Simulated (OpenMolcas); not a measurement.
Run report: V³⁺, multiconfigurational calculation

V³⁺, among 4 point charges of −2 e at 1.73 Å, tetrahedron (Td), whose field is part of the energies. Computed at this level: state-averaged SS-CASPT2, IPEA shift 0.25, imaginary shift 0.1 hartree, closed shells 3s 3p correlated, active space 2 electrons in the shell 3d, basis ANO-RCC-VDZP, DKH2 scalar Hamiltonian, spin-orbit coupling by RASSI with atomic mean-field integrals (OpenMolcas).

Input:
```
&GATEWAY
Coord
1

V 0.0 0.0 0.0
Basis=ANO-RCC-VDZP
Group=NoSym
NoMove
AngMom=0.0 0.0 0.0
AMFI
XField
4 Angstrom 0
0.998816 0.998816 0.998816 -2.000000
0.998816 -0.998816 -0.998816 -2.000000
-0.998816 0.998816 -0.998816 -2.000000
-0.998816 -0.998816 0.998816 -2.000000
&SEWARD
&RASSCF
FileOrb=start.orb
Symmetry=1
Spin=3
nActEl=2 0 0
Inactive=9
Ras2=5
CIRoot=10 10 1
SDav=10
CIMx=300
Iter=120 100
PrWF=0.3
OrbListing=Nothing
MaxOrb=0
>>> COPY $Project.JobIph JOB001
&RASSCF
FileOrb=start.orb
Symmetry=1
Spin=1
nActEl=2 0 0
Inactive=9
Ras2=5
CIRoot=15 15 1
SDav=15
CIMx=300
Iter=120 100
PrWF=0.3
OrbListing=Nothing
MaxOrb=0
>>> COPY $Project.JobIph JOB002
&RASSI
NrOfJobIphs=2 10 15
1 2 3 4 5 6 7 8 9 10
1 2 3 4 5 6 7 8 9 10 11 12 13 14 15
IphNames
JOB001
JOB002
EJob
SpinOrbit
DIPRint=1.0
SOCoupling=1000.0
Subsets=2
Property=9
'ANGMOM' 1 'ANGMOM' 2 'ANGMOM' 3 'MLTPL  1' 1 'MLTPL  1' 2 'MLTPL  1' 3
'AMFI' 1 'AMFI' 2 'AMFI' 3
SOProperty=3
'ANGMOM' 1 'ANGMOM' 2 'ANGMOM' 3
>>> COPY JOB001 $Project.JobIph
&CASPT2
Multistate=10 1 2 3 4 5 6 7 8 9 10
NoMult
Frozen=5
IPEA=0.25
Imaginary=0.1
MaxIter=60
WThr=0.0 0.3 0.05
PrWF=0.5
NoMix
>>> COPY JOB002 $Project.JobIph
&CASPT2
Multistate=15 1 2 3 4 5 6 7 8 9 10 11 12 13 14 15
NoMult
Frozen=5
IPEA=0.25
Imaginary=0.1
MaxIter=60
WThr=0.0 0.3 0.05
PrWF=0.5
NoMix
```

The file start.orb holds starting orbitals from an earlier step. A driver script formed the levels outside the program, from RASSI's spin-orbit matrix and the CASPT2 energies (for multi-state variants, the effective Hamiltonian), averaged over the components of each term or state. The log and the time are those of the CASPT2 step.

Hardware: 1 thread of Arm Neoverse V2, 24 GiB of memory available, shared host.

Run as:
```bash
OMP_NUM_THREADS=1 MOLCAS_MEM=1689 MOLCAS_PROJECT=a pymolcas a.inp > a.log  # once for each step of the input, in one work folder
```

The program's output (extracts):
```
--- CASPT2 ---
Orbital specifications:
      -----------------------

      Symmetry species                           1
                                                 a
      Frozen orbitals                            5
      Inactive orbitals                          4
      Active orbitals                            5
      Secondary orbitals                        20
      Deleted orbitals                           0
      Number of basis functions                 34
Type of calculation                        SS-CASPT2
      Fock operator                              state-specific
      IPEA shift                                 0.25
      Real shift                                 0.00
      Imaginary shift                            0.10
      The input orbitals will be transformed to quasi-canonical
Reference energy:        -953.7561448802
      E2 (Non-variational):      -0.2105158619
      Shift correction:          -0.0000824001
      E2 (Variational):          -0.2105982620
      Total energy:            -953.9667431422
      Residual norm:              0.0000003238
      Reference weight:           0.96226
      Contributions to the CASPT2 correlation energy
      Active & Virtual Only:         -0.0037347187
      One Inactive Excited:          -0.0712663973
      Two Inactive Excited:          -0.1355147459
Reference energy:        -953.7390359466
      E2 (Non-variational):      -0.2140290582
      Shift correction:          -0.0002987346
      E2 (Variational):          -0.2143277929
      Total energy:            -953.9533637395
      Residual norm:              0.0000003373
      Reference weight:           0.95800
      Contributions to the CASPT2 correlation energy
      Active & Virtual Only:         -0.0049921456
      One Inactive Excited:          -0.0724382583
      Two Inactive Excited:          -0.1365986543
::    CASPT2 Root  1     Total energy:   -953.96674314
::    CASPT2 Root  2     Total energy:   -953.95336374
::    CASPT2 Root  3     Total energy:   -953.95473578
::    CASPT2 Root  4     Total energy:   -953.95522750
::    CASPT2 Root  5     Total energy:   -953.94004856
::    CASPT2 Root  6     Total energy:   -953.94096145
::    CASPT2 Root  7     Total energy:   -953.94064985
::    CASPT2 Root  8     Total energy:   -953.89022361
::    CASPT2 Root  9     Total energy:   -953.88958226
::    CASPT2 Root 10     Total energy:   -953.88970182
--- CASPT2 ---
Orbital specifications:
      -----------------------

      Symmetry species                           1
                                                 a
      Frozen orbitals                            5
      Inactive orbitals                          4
      Active orbitals                            5
      Secondary orbitals                        20
      Deleted orbitals                           0
      Number of basis functions                 34
Type of calculation                        SS-CASPT2
      Fock operator                              state-specific
      IPEA shift                                 0.25
      Real shift                                 0.00
      Imaginary shift                            0.10
      The input orbitals will be transformed to quasi-canonical
Reference energy:        -953.6888144497
      E2 (Non-variational):      -0.2238610335
      Shift correction:          -0.0001330332
      E2 (Variational):          -0.2239940667
      Total energy:            -953.9128085164
      Residual norm:              0.0000000523
      Reference weight:           0.95665
      Contributions to the CASPT2 correlation energy
      Active & Virtual Only:         -0.0092953059
      One Inactive Excited:          -0.0722099849
      Two Inactive Excited:          -0.1423557427
Reference energy:        -953.6888144497
      E2 (Non-variational):      -0.2238215907
      Shift correction:          -0.0001330177
      E2 (Variational):          -0.2239546084
      Total energy:            -953.9127690580
      Residual norm:              0.0000000543
      Reference weight:           0.95666
      Contributions to the CASPT2 correlation energy
      Active & Virtual Only:         -0.0092953320
      One Inactive Excited:          -0.0722091498
      Two Inactive Excited:          -0.1423171089
::    CASPT2 Root  1     Total energy:   -953.91280852
::    CASPT2 Root  2     Total energy:   -953.91276906
::    CASPT2 Root  3     Total energy:   -953.90984641
::    CASPT2 Root  4     Total energy:   -953.90887885
::    CASPT2 Root  5     Total energy:   -953.91034566
::    CASPT2 Root  6     Total energy:   -953.87802474
::    CASPT2 Root  7     Total energy:   -953.87173801
::    CASPT2 Root  8     Total energy:   -953.87157695
::    CASPT2 Root  9     Total energy:   -953.86974417
::    CASPT2 Root 10     Total energy:   -953.86431435
::    CASPT2 Root 11     Total energy:   -953.86430488
::    CASPT2 Root 12     Total energy:   -953.86311798
::    CASPT2 Root 13     Total energy:   -953.86301016
::    CASPT2 Root 14     Total energy:   -953.86420114
::    CASPT2 Root 15     Total energy:   -953.76999426
```

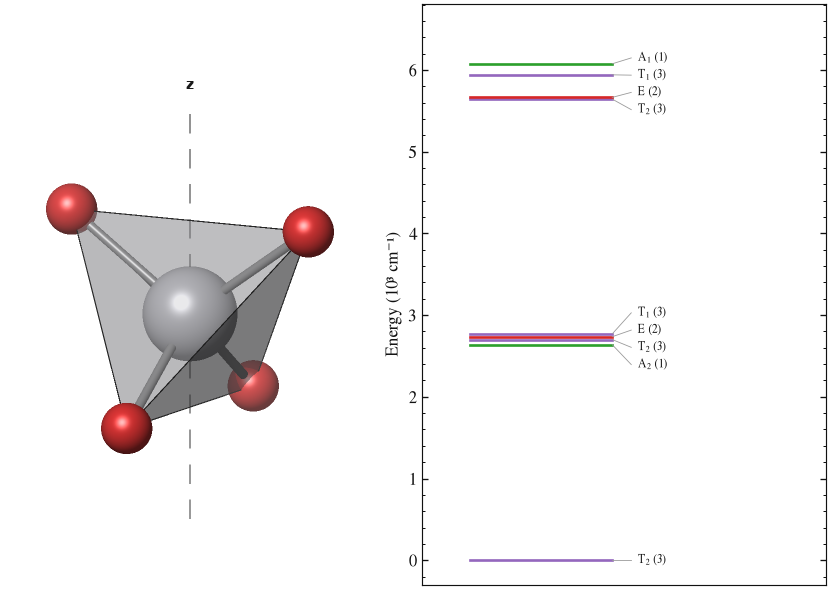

**Figure 1.** V³⁺ (3d²) among 4 point charges of −2 e at 1.73 Å, arranged as: tetrahedron (Td), with its levels. Labels give the representation in O, Td, D4 or D3 as the site allows (double group for half-integer spin) where it could be assigned and, in brackets, the degeneracy; spin-free states, where drawn, share the zero of the spin-orbit levels. The ground level is T₂, 3-fold degenerate, 100 % from states of spin multiplicity 3. The next level lies at 2,640 cm⁻¹ (A₂).

Key numbers:

| quantity | value |
| --- | --- |
| outcome | converged; degenerate states are split by up to 438 cm⁻¹ |
| energy of the lowest spin-free term | −953.96674 hartree |
| energy of the lowest spin-orbit level | −953.96690 hartree |
| CASPT2 correlation energy | −0.2106 hartree |
| largest spread among components of a term | 437.6 cm⁻¹ |
| lowest reference weight | 0.915 |
| wall time | 2.1 s |
| peak memory | 0.35 GiB |

Notes:

The components of ¹T1, which symmetry makes degenerate, are split by 438 cm⁻¹ in CASPT2, and those of 5 more by over 50 cm⁻¹. This is an artefact; the levels of such states rest on averages and are uncertain by about as much. To bear in mind: point charges lack covalency, field too small at true ligand charges.
